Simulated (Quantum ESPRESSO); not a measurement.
**ZrO2 (Cubic zirconia): a mode Grüneisen parameter, worked out**

Aim: the Grüneisen parameter and the pressure coefficient of an optical mode of ZrO2 (Cubic zirconia).

Calculated with Quantum ESPRESSO 7.5; DFT LDA, scalar-relativistic, plane waves, JTH PAW pseudopotentials.

The database entry behind the starting cell differs from later determinations by our own check (about 0.5 % short), so it need not match the best structure at ambient conditions.

## (1) The relaxed structure

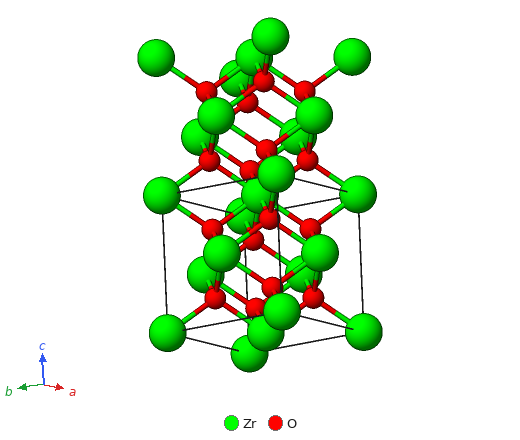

The cell as given, from a free direction (zirconium green, oxygen red). 1×1×2 cells are drawn. This picture shows the conventional cell, with its axes. Some periodic images of atoms are drawn too.

Coordinates:

```xyz
3
Lattice="-2.5117 0.0000 2.5117 0.0000 2.5117 2.5117 -2.5117 2.5117 0.0000" Properties=species:S:1:pos:R:3 pbc="T T T"
Zr    0.0000    0.0000    0.0000
O    -3.7676    3.7676    3.7676
O    -1.2559    1.2559    1.2559
```

This is the cell after its relaxation at this level of theory, not the database cell from which that began.

## (2) Runs at several volumes

The relaxed cell is scaled uniformly; in this structure symmetry fixes all atoms, so nothing has to be relaxed anew. Each volume gets a ground state and a response at Γ. The mode followed is the highest one without the macroscopic field, of symmetry T2g; longitudinal polar modes lie higher. Cutoff 60 Ry, k mesh 8×8×8.

From the response at V/V₀ = 0.94:

Log:

```text
[banners, grids, parts of the stress and lines that vanish by symmetry left out]
Program PHONON v.7.5
     Reading xml data from directory:

[...]
Exchange-correlation= PW
                           (   1   4   0   0   0   0   0)
[...]
kinetic-energy cut-off    =      60.0000  Ry
     charge density cut-off    =     480.0000  Ry
     convergence threshold     =      1.0E-18
[...]
Exchange-correlation= PW
                           (   1   4   0   0   0   0   0)
[...]
q = (   0.0000000   0.0000000   0.0000000 )
     49 Sym.Ops. (with q -> -q+G )
     G cutoff =  525.6961  (  35749 G-vectors)     FFT grid: ( 45, 45, 45)
     G cutoff =  262.8481  (  12627 G-vectors)  smooth grid: ( 36, 36, 36)
     number of k points=    29
[...]
Mode symmetry, O_h (m-3m)  point group:
[...]
Dielectric constant
[...]
End of electric fields calculation
          Dielectric constant in cartesian axis
          (       5.761965395      -0.000000000      -0.000000000 )
          (      -0.000000000       5.761965395       0.000000000 )
          (      -0.000000000       0.000000000       5.761965395 )
          Effective charges (d Force / dE) in cartesian axis without acoustic sum rule applied (asr)
           atom    1  Zr    Mean Z*:        5.75887
      Ex  (        5.75887        0.00000        0.00000 )
      Ey  (        0.00000        5.75887       -0.00000 )
      Ez  (        0.00000       -0.00000        5.75887 )
           atom    2  O     Mean Z*:       -2.87500
      Ex  (       -2.87500        0.00000        0.00000 )
      Ey  (        0.00000       -2.87500       -0.00000 )
      Ez  (        0.00000       -0.00000       -2.87500 )
           atom    3  O     Mean Z*:       -2.87500
      Ex  (       -2.87500        0.00000        0.00000 )
      Ey  (        0.00000       -2.87500       -0.00000 )
      Ez  (        0.00000       -0.00000       -2.87500 )
          Effective charges Sum: Mean:        0.00887
[...]
Effective charges (d Force / dE) in cartesian axis with asr applied:
           atom    1  Zr    Mean Z*:        5.75591
[...]
atom    2  O     Mean Z*:       -2.87796
[...]
atom    3  O     Mean Z*:       -2.87796
[...]
Representation #   1 modes #   1   2   3
[...]
End of self-consistent calculation
     Convergence has been achieved
     Representation #   2 modes #   4   5   6
[...]
End of self-consistent calculation
     Convergence has been achieved
     Representation #   3 modes #   7   8   9
[...]
End of self-consistent calculation
     Convergence has been achieved
[...]
Dielectric constant in cartesian axis
          (       5.761965395      -0.000000000      -0.000000000 )
          (      -0.000000000       5.761965395       0.000000000 )
          (      -0.000000000       0.000000000       5.761965395 )
          Effective charges (d Force / dE) in cartesian axis without acoustic sum rule applied (asr)
           atom    1  Zr    Mean Z*:        5.75887
      Ex  (        5.75887        0.00000        0.00000 )
      Ey  (        0.00000        5.75887       -0.00000 )
      Ez  (        0.00000       -0.00000        5.75887 )
           atom    2  O     Mean Z*:       -2.87500
      Ex  (       -2.87500        0.00000        0.00000 )
      Ey  (        0.00000       -2.87500       -0.00000 )
      Ez  (        0.00000       -0.00000       -2.87500 )
           atom    3  O     Mean Z*:       -2.87500
      Ex  (       -2.87500        0.00000        0.00000 )
      Ey  (        0.00000       -2.87500       -0.00000 )
      Ez  (        0.00000       -0.00000       -2.87500 )
          Effective charges Sum: Mean:        0.00887
[...]
Effective charges (d Force / dE) in cartesian axis with asr applied:
           atom    1  Zr    Mean Z*:        5.75591
[...]
atom    2  O     Mean Z*:       -2.87796
[...]
atom    3  O     Mean Z*:       -2.87796
[...]
q = (    0.000000000   0.000000000   0.000000000 )
[...]
freq (    1) =      -0.027735 [THz] =      -0.925140 [cm-1]
     freq (    2) =      -0.027735 [THz] =      -0.925140 [cm-1]
     freq (    3) =      -0.027735 [THz] =      -0.925140 [cm-1]
     freq (    4) =       9.947190 [THz] =     331.802558 [cm-1]
     freq (    5) =       9.947190 [THz] =     331.802558 [cm-1]
     freq (    6) =       9.947190 [THz] =     331.802558 [cm-1]
     freq (    7) =      19.111643 [THz] =     637.495789 [cm-1]
     freq (    8) =      19.111643 [THz] =     637.495789 [cm-1]
     freq (    9) =      19.111643 [THz] =     637.495789 [cm-1]
[...]
Mode symmetry, O_h (m-3m)  point group:
     freq (   1-   3) =         -0.9  [cm-1]   --> T_1u G_15  G_4- I
     freq (   4-   6) =        331.8  [cm-1]   --> T_1u G_15  G_4- I
     freq (   7-   9) =        637.5  [cm-1]   --> T_2g G_25' G_5+ R

   JOB DONE.
```

One volume, V/V₀ = 0.97, is held back as a test.

```csv
V/V₀,volume (Å³/atom),pressure (GPa),ω (cm⁻¹)
0.94,9.930,18.58,637.50
0.97,10.247,8.32,held back
1,10.564,-0.46,581.33
1.03,10.881,-7.97,555.63
1.06,11.198,-14.40,531.33
```

## (3) The fit

The mode Grüneisen parameter is γ = −d ln ω / d ln V.

```csv
ln(V/V₀),ln ω
-0.0619,6.4576
0.0000,6.3653
0.0296,6.3201
0.0583,6.2754
```

A straight line through these points has the slope -1.514, so γ = 1.51; at V/V₀ = 0.97 it predicts ω = exp(6.3644 + 0.0461) = 608.22 cm⁻¹.

A parabola of pressure against ln V through V/V₀ = 0.97, 1 and 1.03 gives the bulk modulus B = −dP/d ln V = 271 GPa at V₀. With ω₀ from the fitted line the pressure coefficient follows as dω/dP = γ ω₀ / B = 1.51 × 580.8 / 271 = 3.25 cm⁻¹/GPa.

## (4) The run that was held back

Log:

```text
[banners, grids, parts of the stress and lines that vanish by symmetry left out]
[banner, memory and clock lines left out]
Program PHONON v.7.5

[...]
Exchange-correlation= PW
                           (   1   4   0   0   0   0   0)
[...]
kinetic-energy cut-off    =      60.0000  Ry
     charge density cut-off    =     480.0000  Ry
     convergence threshold     =      1.0E-18
[...]
Exchange-correlation= PW
                           (   1   4   0   0   0   0   0)
[...]
q = (   0.0000000   0.0000000   0.0000000 )
     49 Sym.Ops. (with q -> -q+G )
     G cutoff =  536.8225  (  36685 G-vectors)     FFT grid: ( 48, 48, 48)
     G cutoff =  268.4112  (  13107 G-vectors)  smooth grid: ( 36, 36, 36)
     number of k points=    29
[...]
Mode symmetry, O_h (m-3m)  point group:
[...]
Dielectric constant
[...]
End of electric fields calculation
          Dielectric constant in cartesian axis
          (       5.779371639      -0.000000000      -0.000000000 )
          (      -0.000000000       5.779371639       0.000000000 )
          (      -0.000000000      -0.000000000       5.779371639 )
          Effective charges (d Force / dE) in cartesian axis without acoustic sum rule applied (asr)
           atom    1  Zr    Mean Z*:        5.74625
      Ex  (        5.74625       -0.00000       -0.00000 )
      Ey  (       -0.00000        5.74625        0.00000 )
      Ez  (       -0.00000       -0.00000        5.74625 )
           atom    2  O     Mean Z*:       -2.86867
      Ex  (       -2.86867        0.00000       -0.00000 )
[...]
(      -0.000000000      -0.000000000       5.779371639 )
          Effective charges (d Force / dE) in cartesian axis without acoustic sum rule applied (asr)
           atom    1  Zr    Mean Z*:        5.74625
      Ex  (        5.74625       -0.00000       -0.00000 )
      Ey  (       -0.00000        5.74625        0.00000 )
      Ez  (       -0.00000       -0.00000        5.74625 )
           atom    2  O     Mean Z*:       -2.86867
      Ex  (       -2.86867        0.00000       -0.00000 )
      Ey  (        0.00000       -2.86867       -0.00000 )
      Ez  (        0.00000       -0.00000       -2.86867 )
           atom    3  O     Mean Z*:       -2.86867
      Ex  (       -2.86867        0.00000        0.00000 )
      Ey  (        0.00000       -2.86867       -0.00000 )
      Ez  (        0.00000       -0.00000       -2.86867 )
          Effective charges Sum: Mean:        0.00891
[...]
Effective charges (d Force / dE) in cartesian axis with asr applied:
           atom    1  Zr    Mean Z*:        5.74328
[...]
atom    2  O     Mean Z*:       -2.87164
[...]
atom    3  O     Mean Z*:       -2.87164
[...]
q = (    0.000000000   0.000000000   0.000000000 )
[...]
freq (    1) =      -0.018727 [THz] =      -0.624660 [cm-1]
     freq (    2) =      -0.018727 [THz] =      -0.624660 [cm-1]
     freq (    3) =      -0.018727 [THz] =      -0.624660 [cm-1]
     freq (    4) =       8.951168 [THz] =     298.578810 [cm-1]
     freq (    5) =       8.951168 [THz] =     298.578810 [cm-1]
     freq (    6) =       8.951168 [THz] =     298.578810 [cm-1]
     freq (    7) =      18.244853 [THz] =     608.582802 [cm-1]
     freq (    8) =      18.244853 [THz] =     608.582802 [cm-1]
     freq (    9) =      18.244853 [THz] =     608.582802 [cm-1]
[...]
Mode symmetry, O_h (m-3m)  point group:
     freq (   1-   3) =         -0.6  [cm-1]   --> T_1u G_15  G_4- I
     freq (   4-   6) =        298.6  [cm-1]   --> T_1u G_15  G_4- I
     freq (   7-   9) =        608.6  [cm-1]   --> T_2g G_25' G_5+ R
```

It gives 608.58 cm⁻¹ against the predicted 608.22 cm⁻¹, a miss of 0.4 cm⁻¹.

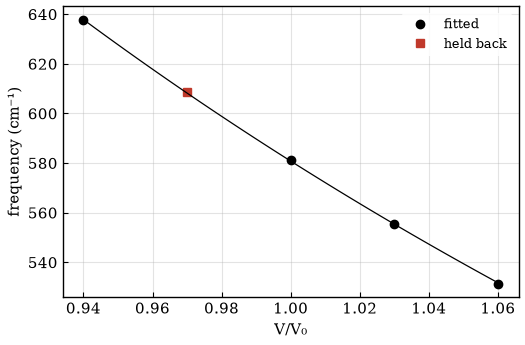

Frequency against volume, with the power-law fit.

## (5) Results

```
mode Grüneisen parameter : 1.514
bulk modulus             : 271 GPa
pressure coefficient     : 3.25 cm⁻¹/GPa
```

The highest optical mode of ZrO2 (Cubic zirconia) without the LO-TO term stiffens by 3.25 cm⁻¹ a GPa near the relaxed volume, with γ = 1.51. The power law meets all 5 runs within 0.10 %; between neighbouring volumes γ runs from 1.48 to 1.56. Such a coefficient turns a measured shift of this mode into a hydrostatic stress; uniaxial or biaxial stress splits the mode and needs deformation potentials. These are harmonic values at zero temperature for the structure held cubic, which a run at Γ can't show to be stable; the bulk modulus rests on three points.

Wall times in the study that this comes from, which may hold more runs than are used here (LDA, ZrO2, 3 atoms, k-mesh 8×8×8, cutoff 60 Ry), all on 4 MPI ranks of Arm Neoverse V2, shared host:

| program | run | runs | wall time |
| --- | --- | --- | --- |
| Quantum ESPRESSO's pw.x | SCF | 5 | 7.5 to 9.8 s each |
| Quantum ESPRESSO's ph.x | phonons by linear response | 5 | 1.9 to 2.1 min each |

Each time is that of one step. Some steps read the files of earlier runs, which need not all be listed here.

[Host names and launcher messages were left out of these logs when they were recorded.]

[Logs are printed without paths, hosts, clocks, repeated set-up lines and the standing remarks that a program may print on its own settings, such as how far it seeks lower states.]

[Hosts, paths, dates, database ids (printed as entryN), source tags and the programs' standing remarks are cut or masked in the printed files.]
